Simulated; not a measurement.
# CH$_{5}$BSi$_{2}$: single-point calculation

System: CH$_{5}$BSi$_{2}$.
Method: RKS PBE-D4/def2-TZVPP.

The geometry comes from this level: PBE0-D4/def2-TZVP.

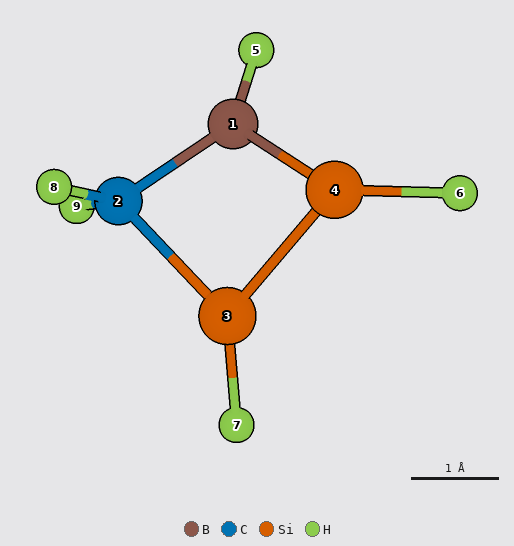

Fig. 1: The structure (ball-and-stick view, seen at a tilt; atoms are numbered from 1 in the order of the input).

Input:
```yaml
crystal:
  periodic: [false, false, false]
  atoms:
    - {symbol: B, position_ang: [-0.429098, -0.843417, 0.418942]}
    - {symbol: C, position_ang: [1.024189, -0.468427, -0.116956]}
    - {symbol: Si, position_ang: [0.111267, 1.097814, -0.567230]}
    - {symbol: Si, position_ang: [-1.240810, 0.794163, 1.089415]}
    - {symbol: H, position_ang: [-0.960475, -1.901247, 0.256754]}
    - {symbol: H, position_ang: [-2.594540, 1.351725, 1.334194]}
    - {symbol: H, position_ang: [0.149651, 1.678047, -1.941392]}
    - {symbol: H, position_ang: [1.815781, -0.338010, 0.617473]}
    - {symbol: H, position_ang: [1.374520, -1.082019, -0.948849]}
basis:
  gaussian: {orbitals: def2-TZVPP}
hamiltonian: {xc: pbe, dispersion: d4}
```

Run on 2 threads of AMD EPYC 7571, 11 GiB of memory available, shared host.

Launched with:
```bash
dft run in.yaml --threads 2 --pin off --events-out ev --progress --plain --max-ram 4352MiB
```

Output:
```
Functional definition: PBE
  name "PBE"
  cite "Perdew, Burke & Ernzerhof, Phys. Rev. Lett. 77, 3865 (1996) doi:10.1103/PhysRevLett.77.3865"
  parent pbe
  parameter kappa = 0.804
  parameter beta = 0.06672455060314922
  exchange = pbe_x(kappa = kappa, mu = beta*pi^2/3)
  correlation = pbe_c(beta = beta)
1220 factors; their error is unknown
mean field evaluation 1: about -17520.2981 eV, gradient 8.0e1 eV
mean field evaluation 2: about -17401.1275 eV, gradient 1.7e2 eV
mean field evaluation 4: about -17536.0975 eV, gradient 2.3e1 eV
mean field evaluation 8: about -17538.3196 eV, gradient 4.1e-1 eV
mean field evaluation 16: about -17538.2785 eV, gradient 3.1e-4 eV
mean field -17538.27848884 eV, -644.5198465926 hartree, gradient 4.1e-5 eV, S^2 0.000000; 0 other end points of the search recorded, 0 dependent functions left out
reference -17538.27853342 eV, -644.5198482311 hartree; 22, 22 occupied and 194, 194 virtual orbitals, 1220 factors
Total energy: -17538.51076237 eV, -644.5283824875 hartree
```

Key numbers:

- outcome: converged
- total energy: −17538.5108 eV
- mean-field energy: −17538.2785 eV
- dispersion energy: −0.2322 eV
- SCF solution under orbital rotations: stable
- wall time: 6.5 s (CPU time 12 s)
- peak memory: 0.27 GiB
